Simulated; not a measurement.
# BeNa (quartet): PBE, BLYP, r2SCAN, B97M-V, PBE0, B3LYP, wB97M-V, B2PLYP over vertical spin and charge gaps, def2-QZVPP

Aim: run BeNa (quartet) with these functionals over vertical spin and charge gaps, and hold them against the top wave-function level at the same points.

Computed with an electronic-structure code, Gaussian basis. Level: def2-QZVPP, all electrons in the functionals, frozen cores in the correlation of double hybrids and RPA.

The runs, in order: PBE, BLYP, r2SCAN, B97M-V, PBE0, B3LYP, wB97M-V, B2PLYP, at charge 0, quartet; charge 0, doublet; charge 1, triplet.

**1. What is computed**

The geometry is a PBE0/def2-TZVP stationary point (not a proven minimum).

2 atoms, charge 0, spin multiplicity 4.

Atoms are counted from 1 here; the program's logs count them from 0.

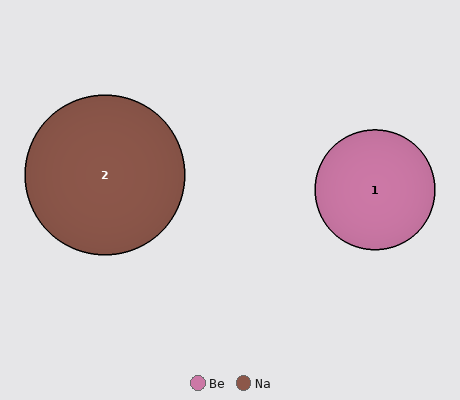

The structure; beryllium pink, sodium brown; atoms are numbered from 1 in the order of the file.

No dispersion term is added; B97M-V, wB97M-V hold VV10 nonlocal correlation. B3LYP takes the VWN-RPA correlation.

The geometry shown and the zero of energy belong to the point charge 0, quartet. The yardstick, UCCSD(T), and other wave-function levels (R restricted, U unrestricted, valence and pair active spaces) come from earlier runs.

**2. PBE, charge 0, quartet**

Input file in.yaml:

```yaml
crystal:
  periodic: [false, false, false]
  atoms:
    - {symbol: Be, position_ang: [0.000000, 0.000000, 0.000000]}
    - {symbol: Na, position_ang: [0.000000, 0.000000, 2.903600]}
basis:
  gaussian: {orbitals: "def2-QZVPP.json"}
magnetization: {spin_polarized: true, initial_magnetization: 3}
hamiltonian: {xc: {name: PBE}}
output: {orbitals: {seedname: orbitals}}
```

The run is started by

```console
dft run in.yaml --threads 1 --pin off --events-out ev --progress --plain --max-ram 2393MiB
```

What it wrote:

```text
Functional definition: PBE
  name "PBE"
  cite "Perdew, Burke & Ernzerhof, Phys. Rev. Lett. 77, 3865 (1996) doi:10.1103/PhysRevLett.77.3865"
  parent pbe
  parameter kappa = 0.804
  parameter beta = 0.06672455060314922
  exchange = pbe_x(kappa = kappa, mu = beta*pi^2/3)
  correlation = pbe_c(beta = beta)
507 factors; their error is unknown
mean field evaluation 1: about -4808.6773 eV, gradient 5.5e0 eV
mean field evaluation 2: about -4806.9045 eV, gradient 9.7e0 eV
mean field evaluation 4: about -4809.0871 eV, gradient 4.9e-1 eV
mean field evaluation 8: about -4809.0802 eV, gradient 3.5e-3 eV
mean field evaluation 16: about -4809.0802 eV, gradient 1.0e-5 eV
mean field evaluation 32: about -4807.5603 eV, gradient 2.2e0 eV
mean field evaluation 64: about -4808.2520 eV, gradient 6.6e-1 eV
mean field -4809.08019434 eV, -176.7304374304 hartree, gradient 1.0e-5 eV, S^2 3.750028; 11 other end points of the search recorded, 0 dependent functions left out
reference -4809.08024660 eV, -176.7304393509 hartree; 9, 6 occupied and 85, 88 virtual orbitals, 507 factors
Total energy: -4809.08024660 eV, -176.7304393509 hartree
```

Run time: 2.8 s. Hardware: 1 thread of AMD EPYC 9R45, shared host.

From the report: ⟨S²⟩ of the determinant 3.750 (pure quartet: 3.75).

**3. PBE, charge 0, doublet**

Edit in.yaml of step 2 so:

```diff
@@ -7,3 +7,3 @@
   gaussian: {orbitals: "def2-QZVPP.json"}
-magnetization: {spin_polarized: true, initial_magnetization: 3}
+magnetization: {spin_polarized: true, initial_magnetization: 1}
 hamiltonian: {xc: {name: PBE}}
```

Same command.

What it wrote:

```text
Functional definition: PBE
  name "PBE"
  cite "Perdew, Burke & Ernzerhof, Phys. Rev. Lett. 77, 3865 (1996) doi:10.1103/PhysRevLett.77.3865"
  parent pbe
  parameter kappa = 0.804
  parameter beta = 0.06672455060314922
  exchange = pbe_x(kappa = kappa, mu = beta*pi^2/3)
  correlation = pbe_c(beta = beta)
507 factors; their error is unknown
mean field evaluation 1: about -4810.9791 eV, gradient 5.4e0 eV
mean field evaluation 2: about -4810.4224 eV, gradient 7.4e0 eV
mean field evaluation 4: about -4811.3546 eV, gradient 5.8e-1 eV
mean field evaluation 8: about -4811.3520 eV, gradient 1.1e-1 eV
mean field evaluation 16: about -4811.3521 eV, gradient 6.6e-6 eV
mean field evaluation 32: about -4810.2335 eV, gradient 4.5e0 eV
mean field -4811.35206393 eV, -176.8139270978 hartree, gradient 6.5e-6 eV, S^2 0.763867; 6 other end points of the search recorded, 0 dependent functions left out
reference -4811.35211068 eV, -176.8139288160 hartree; 8, 7 occupied and 86, 87 virtual orbitals, 507 factors
Total energy: -4811.35211068 eV, -176.8139288160 hartree
```

It took 1.4 s on 1 thread of AMD EPYC 9R45, shared host.

From the report: ⟨S²⟩ of the determinant 0.764 (pure doublet: 0.75).

From charge 0, quartet: -52.4 kcal/mol.

**4. PBE, charge 1, triplet**

Edit in.yaml of step 3 so:

```diff
@@ -7,3 +7,4 @@
   gaussian: {orbitals: "def2-QZVPP.json"}
-magnetization: {spin_polarized: true, initial_magnetization: 1}
+total_charge: 1
+magnetization: {spin_polarized: true, initial_magnetization: 2}
 hamiltonian: {xc: {name: PBE}}
```

The command is unchanged.

What it wrote:

```text
Functional definition: PBE
  name "PBE"
  cite "Perdew, Burke & Ernzerhof, Phys. Rev. Lett. 77, 3865 (1996) doi:10.1103/PhysRevLett.77.3865"
  parent pbe
  parameter kappa = 0.804
  parameter beta = 0.06672455060314922
  exchange = pbe_x(kappa = kappa, mu = beta*pi^2/3)
  correlation = pbe_c(beta = beta)
507 factors; their error is unknown
mean field evaluation 1: about -4803.6775 eV, gradient 5.5e0 eV
mean field evaluation 2: about -4803.7743 eV, gradient 4.4e0 eV
mean field evaluation 4: about -4803.9861 eV, gradient 9.9e-2 eV
mean field evaluation 8: about -4803.9755 eV, gradient 5.0e-4 eV
mean field evaluation 16: about -4803.3554 eV, gradient 2.3e0 eV
mean field -4803.97553716 eV, -176.5428447392 hartree, gradient 1.8e-5 eV, S^2 2.000014; 4 other end points of the search recorded, 0 dependent functions left out
reference -4803.97560114 eV, -176.5428470902 hartree; 8, 6 occupied and 86, 88 virtual orbitals, 507 factors
Total energy: -4803.97560114 eV, -176.5428470902 hartree
```

Wall time 1.2 s (1 thread of AMD EPYC 9R45, shared host).

From the report: ⟨S²⟩ of the determinant 2.000 (pure triplet: 2.00).

From charge 0, quartet: +117.7 kcal/mol.

**5. BLYP, charge 0, quartet**

Input file in.yaml:

```yaml
crystal:
  periodic: [false, false, false]
  atoms:
    - {symbol: Be, position_ang: [0.000000, 0.000000, 0.000000]}
    - {symbol: Na, position_ang: [0.000000, 0.000000, 2.903600]}
basis:
  gaussian: {orbitals: "def2-QZVPP.json"}
magnetization: {spin_polarized: true, initial_magnetization: 3}
hamiltonian: {xc: {name: BLYP}}
```

Same command.

What it wrote, cut to the lines that bear on the results:

```text
Functional definition: BLYP
  name "BLYP"
  cite "Becke, Phys. Rev. A 38, 3098 (1988) doi:10.1103/PhysRevA.38.3098"
  cite "Lee, Yang & Parr, Phys. Rev. B 37, 785 (1988) doi:10.1103/PhysRevB.37.785"
[...]
507 factors; their error is unknown
[...]
mean field -4812.81192127 eV, -176.8675758656 hartree, gradient 4.4e-6 eV, S^2 3.750008; 12 other end points of the search recorded, 0 dependent functions left out
reference -4812.81223515 eV, -176.8675874006 hartree; 9, 6 occupied and 85, 88 virtual orbitals, 507 factors
Total energy: -4812.81223515 eV, -176.8675874006 hartree
```

Run time: 3.2 s. Hardware: 1 thread of AMD EPYC 9R45, shared host.

From the report: ⟨S²⟩ of the determinant 3.750 (pure quartet: 3.75).

**6. BLYP, charge 0, doublet**

Edit in.yaml of step 5 so:

```diff
@@ -7,3 +7,3 @@
   gaussian: {orbitals: "def2-QZVPP.json"}
-magnetization: {spin_polarized: true, initial_magnetization: 3}
+magnetization: {spin_polarized: true, initial_magnetization: 1}
 hamiltonian: {xc: {name: BLYP}}
```

The command is unchanged.

What it wrote:

```text
Functional definition: BLYP
  name "BLYP"
  cite "Becke, Phys. Rev. A 38, 3098 (1988) doi:10.1103/PhysRevA.38.3098"
  cite "Lee, Yang & Parr, Phys. Rev. B 37, 785 (1988) doi:10.1103/PhysRevB.37.785"
  parameter beta = 0.0042
  parameter a = 0.04918
  parameter b = 0.132
  parameter c = 0.2533
  parameter d = 0.349
  exchange = b88_x(beta = beta)
  correlation = lyp_c(a = a, b = b, c = c, d = d)
507 factors; their error is unknown
mean field evaluation 1: about -4814.9508 eV, gradient 5.5e0 eV
mean field evaluation 2: about -4814.1795 eV, gradient 8.1e0 eV
mean field evaluation 4: about -4815.3202 eV, gradient 6.6e-1 eV
mean field evaluation 8: about -4815.3201 eV, gradient 1.4e-2 eV
mean field evaluation 16: about -4815.3202 eV, gradient 8.1e-6 eV
mean field evaluation 32: about -4815.1586 eV, gradient 1.4e0 eV
mean field -4815.32015244 eV, -176.9597516608 hartree, gradient 7.9e-6 eV, S^2 0.760050; 4 other end points of the search recorded, 0 dependent functions left out
reference -4815.32040860 eV, -176.9597610745 hartree; 8, 7 occupied and 86, 87 virtual orbitals, 507 factors
Total energy: -4815.32040860 eV, -176.9597610745 hartree
```

Wall time 1.9 s (1 thread of AMD EPYC 9R45, shared host).

From the report: ⟨S²⟩ of the determinant 0.760 (pure doublet: 0.75).

From charge 0, quartet: -57.8 kcal/mol.

**7. BLYP, charge 1, triplet**

Edit in.yaml of step 6 so:

```diff
@@ -7,3 +7,4 @@
   gaussian: {orbitals: "def2-QZVPP.json"}
-magnetization: {spin_polarized: true, initial_magnetization: 1}
+total_charge: 1
+magnetization: {spin_polarized: true, initial_magnetization: 2}
 hamiltonian: {xc: {name: BLYP}}
```

Launched as before.

What it wrote:

```text
Functional definition: BLYP
  name "BLYP"
  cite "Becke, Phys. Rev. A 38, 3098 (1988) doi:10.1103/PhysRevA.38.3098"
  cite "Lee, Yang & Parr, Phys. Rev. B 37, 785 (1988) doi:10.1103/PhysRevB.37.785"
  parameter beta = 0.0042
  parameter a = 0.04918
  parameter b = 0.132
  parameter c = 0.2533
  parameter d = 0.349
  exchange = b88_x(beta = beta)
  correlation = lyp_c(a = a, b = b, c = c, d = d)
507 factors; their error is unknown
mean field evaluation 1: about -4807.5613 eV, gradient 5.8e0 eV
mean field evaluation 2: about -4807.5378 eV, gradient 5.4e0 eV
mean field evaluation 4: about -4807.9168 eV, gradient 6.6e-2 eV
mean field evaluation 8: about -4807.9062 eV, gradient 9.4e-4 eV
mean field evaluation 16: about -4807.2430 eV, gradient 2.5e0 eV
mean field -4807.90618400 eV, -176.6872933461 hartree, gradient 2.8e-5 eV, S^2 2.000009; 4 other end points of the search recorded, 0 dependent functions left out
reference -4807.90653970 eV, -176.6873064178 hartree; 8, 6 occupied and 86, 88 virtual orbitals, 507 factors
Total energy: -4807.90653970 eV, -176.6873064178 hartree
```

Run time: 1.4 s. Hardware: 1 thread of AMD EPYC 9R45, shared host.

From the report: ⟨S²⟩ of the determinant 2.000 (pure triplet: 2.00).

From charge 0, quartet: +113.1 kcal/mol.

**8. r2SCAN, charge 0, quartet**

Input file in.yaml:

```yaml
crystal:
  periodic: [false, false, false]
  atoms:
    - {symbol: Be, position_ang: [0.000000, 0.000000, 0.000000]}
    - {symbol: Na, position_ang: [0.000000, 0.000000, 2.903600]}
basis:
  gaussian: {orbitals: "def2-QZVPP.json"}
magnetization: {spin_polarized: true, initial_magnetization: 3}
hamiltonian: {xc: {name: r2SCAN}}
```

Launched as before.

What it wrote, cut to the lines that bear on the results:

```text
Functional definition: r2SCAN
  name "r2SCAN"
  cite "Furness, Kaplan, Ning, Perdew & Sun, J. Phys. Chem. Lett. 11, 8208 (2020) doi:10.1021/acs.jpclett.0c02405"
  cite "Furness, Kaplan, Ning, Perdew & Sun, J. Phys. Chem. Lett. 11, 9248 (2020) doi:10.1021/acs.jpclett.0c03077"
  parent r2scan
[...]
507 factors; their error is unknown
[...]
mean field -4812.12382875 eV, -176.8422889319 hartree, gradient 1.2e-5 eV, S^2 3.750068; 14 other end points of the search recorded, 0 dependent functions left out
reference -4812.12385814 eV, -176.8422900119 hartree; 9, 6 occupied and 85, 88 virtual orbitals, 507 factors
Total energy: -4812.12385814 eV, -176.8422900119 hartree
```

It took 6.5 s on 1 thread of AMD EPYC 9R45, shared host.

From the report: ⟨S²⟩ of the determinant 3.750 (pure quartet: 3.75).

**9. r2SCAN, charge 0, doublet**

Edit in.yaml of step 8 so:

```diff
@@ -7,3 +7,3 @@
   gaussian: {orbitals: "def2-QZVPP.json"}
-magnetization: {spin_polarized: true, initial_magnetization: 3}
+magnetization: {spin_polarized: true, initial_magnetization: 1}
 hamiltonian: {xc: {name: r2SCAN}}
```

Launched as before.

What it wrote:

```text
Functional definition: r2SCAN
  name "r2SCAN"
  cite "Furness, Kaplan, Ning, Perdew & Sun, J. Phys. Chem. Lett. 11, 8208 (2020) doi:10.1021/acs.jpclett.0c02405"
  cite "Furness, Kaplan, Ning, Perdew & Sun, J. Phys. Chem. Lett. 11, 9248 (2020) doi:10.1021/acs.jpclett.0c03077"
  parent r2scan
  parameter k0 = 0.174
  parameter k1 = 0.065
  parameter a1 = 4.9479
  exchange = r2scan_x(k0 = k0, k1 = k1, a1 = a1)
  correlation = r2scan_c
507 factors; their error is unknown
mean field evaluation 1: about -4813.8571 eV, gradient 4.3e0 eV
mean field evaluation 2: about -4813.7304 eV, gradient 5.0e0 eV
mean field evaluation 4: about -4814.1811 eV, gradient 4.0e-1 eV
mean field evaluation 8: about -4814.1765 eV, gradient 1.2e-1 eV
mean field evaluation 16: about -4814.1766 eV, gradient 4.7e-5 eV
mean field evaluation 32: about -4813.3220 eV, gradient 6.6e-1 eV
mean field -4814.17663496 eV, -176.9177281687 hartree, gradient 1.3e-5 eV, S^2 0.789972; 5 other end points of the search recorded, 0 dependent functions left out
reference -4814.17666766 eV, -176.9177293703 hartree; 8, 7 occupied and 86, 87 virtual orbitals, 507 factors
Total energy: -4814.17666766 eV, -176.9177293703 hartree
```

It took 4.6 s on 1 thread of AMD EPYC 9R45, shared host.

From the report: ⟨S²⟩ of the determinant 0.790 (pure doublet: 0.75).

From charge 0, quartet: -47.3 kcal/mol.

**10. r2SCAN, charge 1, triplet**

Edit in.yaml of step 9 so:

```diff
@@ -7,3 +7,4 @@
   gaussian: {orbitals: "def2-QZVPP.json"}
-magnetization: {spin_polarized: true, initial_magnetization: 1}
+total_charge: 1
+magnetization: {spin_polarized: true, initial_magnetization: 2}
 hamiltonian: {xc: {name: r2SCAN}}
```

The command is unchanged.

What it wrote:

```text
Functional definition: r2SCAN
  name "r2SCAN"
  cite "Furness, Kaplan, Ning, Perdew & Sun, J. Phys. Chem. Lett. 11, 8208 (2020) doi:10.1021/acs.jpclett.0c02405"
  cite "Furness, Kaplan, Ning, Perdew & Sun, J. Phys. Chem. Lett. 11, 9248 (2020) doi:10.1021/acs.jpclett.0c03077"
  parent r2scan
  parameter k0 = 0.174
  parameter k1 = 0.065
  parameter a1 = 4.9479
  exchange = r2scan_x(k0 = k0, k1 = k1, a1 = a1)
  correlation = r2scan_c
507 factors; their error is unknown
mean field evaluation 1: about -4806.9256 eV, gradient 4.2e0 eV
mean field evaluation 2: about -4807.0773 eV, gradient 1.7e0 eV
mean field evaluation 4: about -4807.0921 eV, gradient 7.2e-2 eV
mean field evaluation 8: about -4807.0826 eV, gradient 1.2e-3 eV
mean field evaluation 16: about -4806.4694 eV, gradient 3.0e0 eV
mean field evaluation 32: about -4807.0222 eV, gradient 8.7e-1 eV
mean field -4807.08257145 eV, -176.6570261432 hartree, gradient 1.2e-5 eV, S^2 2.000041; 4 other end points of the search recorded, 0 dependent functions left out
reference -4807.08259515 eV, -176.6570270142 hartree; 8, 6 occupied and 86, 88 virtual orbitals, 507 factors
Total energy: -4807.08259515 eV, -176.6570270142 hartree
```

It took 2.2 s on 1 thread of AMD EPYC 9R45, shared host.

From the report: ⟨S²⟩ of the determinant 2.000 (pure triplet: 2.00).

From charge 0, quartet: +116.3 kcal/mol.

**11. B97M-V, charge 0, quartet**

Input file in.yaml:

```yaml
crystal:
  periodic: [false, false, false]
  atoms:
    - {symbol: Be, position_ang: [0.000000, 0.000000, 0.000000]}
    - {symbol: Na, position_ang: [0.000000, 0.000000, 2.903600]}
basis:
  gaussian: {orbitals: "def2-QZVPP.json"}
magnetization: {spin_polarized: true, initial_magnetization: 3}
hamiltonian: {xc: {name: B97M-V}}
```

The command is unchanged.

What it wrote, cut to the lines that bear on the results:

```text
Functional definition: B97M-V
  name "B97M-V"
  cite "Mardirossian & Head-Gordon, J. Chem. Phys. 142, 074111 (2015) doi:10.1063/1.4907719"
  cite "Becke, J. Chem. Phys. 107, 8554 (1997) doi:10.1063/1.475007"
  cite "Vydrov & Van Voorhis, J. Chem. Phys. 133, 244103 (2010) doi:10.1063/1.3521275"
  # Of w^i u^j: cxij and so on, Table III.
[...]
  gx(w, u) = cx00 + cx01*u + cx02*u^2 + (cx10 + cx11*u)*w
  gss(w, u) = css00 + css02*u^2 + css10*w + (css32*w^3 + css42*w^4)*u^2
  gos(w, u) = cos00 + cos01*u + cos03*u^3 + cos10*w + cos32*w^3*u^2
[...]
      + integral(e_c_pw_mod_opposite_spin*gos(b97_w_opposite, b97_u_opposite)) + vv10(b, c)
507 factors; their error is unknown
[...]
mean field -4812.43502968 eV, -176.8537253553 hartree, gradient 1.7e-5 eV, S^2 3.750468; 11 other end points of the search recorded, 0 dependent functions left out
reference -4812.43510437 eV, -176.8537281001 hartree; 9, 6 occupied and 85, 88 virtual orbitals, 507 factors
Total energy: -4812.43510437 eV, -176.8537281001 hartree
```

Wall time 8.5 s (1 thread of AMD EPYC 9R45, shared host); peak memory 0.28 GiB.

From the report: ⟨S²⟩ of the determinant 3.750 (pure quartet: 3.75).

**12. B97M-V, charge 0, doublet**

Edit in.yaml of step 11 so:

```diff
@@ -7,3 +7,3 @@
   gaussian: {orbitals: "def2-QZVPP.json"}
-magnetization: {spin_polarized: true, initial_magnetization: 3}
+magnetization: {spin_polarized: true, initial_magnetization: 1}
 hamiltonian: {xc: {name: B97M-V}}
```

The command is unchanged.

What it wrote, cut to the lines that bear on the results:

```text
Functional definition: B97M-V
  name "B97M-V"
  cite "Mardirossian & Head-Gordon, J. Chem. Phys. 142, 074111 (2015) doi:10.1063/1.4907719"
  cite "Becke, J. Chem. Phys. 107, 8554 (1997) doi:10.1063/1.475007"
  cite "Vydrov & Van Voorhis, J. Chem. Phys. 133, 244103 (2010) doi:10.1063/1.3521275"
  # Of w^i u^j: cxij and so on, Table III.
[...]
  gx(w, u) = cx00 + cx01*u + cx02*u^2 + (cx10 + cx11*u)*w
  gss(w, u) = css00 + css02*u^2 + css10*w + (css32*w^3 + css42*w^4)*u^2
  gos(w, u) = cos00 + cos01*u + cos03*u^3 + cos10*w + cos32*w^3*u^2
[...]
      + integral(e_c_pw_mod_opposite_spin*gos(b97_w_opposite, b97_u_opposite)) + vv10(b, c)
507 factors; their error is unknown
[...]
mean field -4814.84522961 eV, -176.9422985688 hartree, gradient 7.7e-5 eV, S^2 0.754449; 5 other end points of the search recorded, 0 dependent functions left out
reference -4814.84529848 eV, -176.9423010997 hartree; 8, 7 occupied and 86, 87 virtual orbitals, 507 factors
Total energy: -4814.84529848 eV, -176.9423010997 hartree
```

Run time: 3.9 s. Hardware: 1 thread of AMD EPYC 9R45, shared host; peak memory 0.28 GiB.

From the report: ⟨S²⟩ of the determinant 0.754 (pure doublet: 0.75).

From charge 0, quartet: -55.6 kcal/mol.

**13. B97M-V, charge 1, triplet**

Edit in.yaml of step 12 so:

```diff
@@ -7,3 +7,4 @@
   gaussian: {orbitals: "def2-QZVPP.json"}
-magnetization: {spin_polarized: true, initial_magnetization: 1}
+total_charge: 1
+magnetization: {spin_polarized: true, initial_magnetization: 2}
 hamiltonian: {xc: {name: B97M-V}}
```

The command is unchanged.

What it wrote, cut to the lines that bear on the results:

```text
Functional definition: B97M-V
  name "B97M-V"
  cite "Mardirossian & Head-Gordon, J. Chem. Phys. 142, 074111 (2015) doi:10.1063/1.4907719"
  cite "Becke, J. Chem. Phys. 107, 8554 (1997) doi:10.1063/1.475007"
  cite "Vydrov & Van Voorhis, J. Chem. Phys. 133, 244103 (2010) doi:10.1063/1.3521275"
  # Of w^i u^j: cxij and so on, Table III.
[...]
  gx(w, u) = cx00 + cx01*u + cx02*u^2 + (cx10 + cx11*u)*w
  gss(w, u) = css00 + css02*u^2 + css10*w + (css32*w^3 + css42*w^4)*u^2
  gos(w, u) = cos00 + cos01*u + cos03*u^3 + cos10*w + cos32*w^3*u^2
[...]
      + integral(e_c_pw_mod_opposite_spin*gos(b97_w_opposite, b97_u_opposite)) + vv10(b, c)
507 factors; their error is unknown
[...]
mean field -4807.26771843 eV, -176.6638301691 hartree, gradient 9.7e-6 eV, S^2 2.000214; 4 other end points of the search recorded, 0 dependent functions left out
reference -4807.26779884 eV, -176.6638331244 hartree; 8, 6 occupied and 86, 88 virtual orbitals, 507 factors
Total energy: -4807.26779884 eV, -176.6638331244 hartree
```

Wall time 4.6 s (1 thread of AMD EPYC 9R45, shared host); peak memory 0.27 GiB.

From the report: ⟨S²⟩ of the determinant 2.000 (pure triplet: 2.00).

From charge 0, quartet: +119.2 kcal/mol.

**14. PBE0, charge 0, quartet**

Input file in.yaml:

```yaml
crystal:
  periodic: [false, false, false]
  atoms:
    - {symbol: Be, position_ang: [0.000000, 0.000000, 0.000000]}
    - {symbol: Na, position_ang: [0.000000, 0.000000, 2.903600]}
basis:
  gaussian: {orbitals: "def2-QZVPP.json"}
magnetization: {spin_polarized: true, initial_magnetization: 3}
hamiltonian: {xc: {name: PBE0}}
output: {orbitals: {seedname: orbitals}}
```

Same command.

What it wrote:

```text
Functional definition: PBE0
  name "PBE0"
  cite "Adamo & Barone, J. Chem. Phys. 110, 6158 (1999) doi:10.1063/1.478522"
  cite "Perdew, Burke & Ernzerhof, Phys. Rev. Lett. 77, 3865 (1996) doi:10.1103/PhysRevLett.77.3865"
  parent pbe
  parameter a = 0.25
  parameter kappa = 0.804
  parameter beta = 0.06672455060314922
  exchange = (1 - a)*pbe_x(kappa = kappa, mu = beta*pi^2/3) + a*exact_x
  correlation = pbe_c(beta = beta)
507 factors; their error is unknown
mean field evaluation 1: about -4809.5104 eV, gradient 2.5e0 eV
mean field evaluation 2: about -4809.5605 eV, gradient 1.1e0 eV
mean field evaluation 4: about -4809.5685 eV, gradient 4.9e-2 eV
mean field evaluation 8: about -4809.5958 eV, gradient 4.5e-3 eV
mean field evaluation 16: about -4808.4396 eV, gradient 4.4e0 eV
mean field evaluation 32: about -4808.9404 eV, gradient 7.1e-1 eV
mean field -4809.59575238 eV, -176.7493838388 hartree, gradient 2.4e-5 eV, S^2 3.750025; 9 other end points of the search recorded, 0 dependent functions left out
reference -4809.59579093 eV, -176.7493852557 hartree; 9, 6 occupied and 85, 88 virtual orbitals, 507 factors
Total energy: -4809.59579093 eV, -176.7493852557 hartree
```

Wall time 1.9 s (1 thread of AMD EPYC 9R45, shared host).

From the report: ⟨S²⟩ of the determinant 3.750 (pure quartet: 3.75).

(Continued in part 2 of 2.)
